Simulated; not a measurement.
System: the promethium ion Pm³⁺, configuration [Xe] 4f4 (open shells shared over both j by 2j + 1). Level of theory: Dirac Kohn-Sham, PBE, spin-unpolarised, spherical densities, point nucleus. Computed with the in-house radial solver.

```
Z 61
configuration [Xe] 4f4
relativity Dirac
functional pbe,pbe
spin unpolarised
j_filling average
nucleus point
c 137.035999084
```

Wanted: the electron density ρ(r) on a logarithmic scale.

The density falls from 290000 electrons/bohr³ at the inner end (r = 0.00082 bohr) to 0.001 at r = 3.35 bohr, a common measure of the size of an atom or ion. The steps in the slope mark the shells; the radial density has its minima at 0.031, 0.13 and 0.40 bohr.

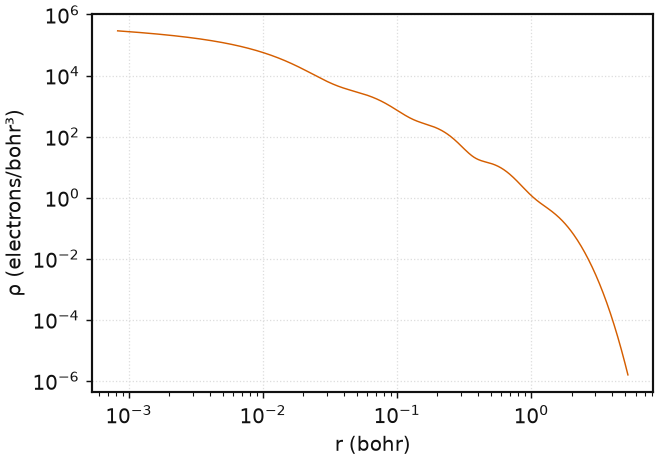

Timing: the run behind this needed 0.14 s on one thread (processor not recorded).
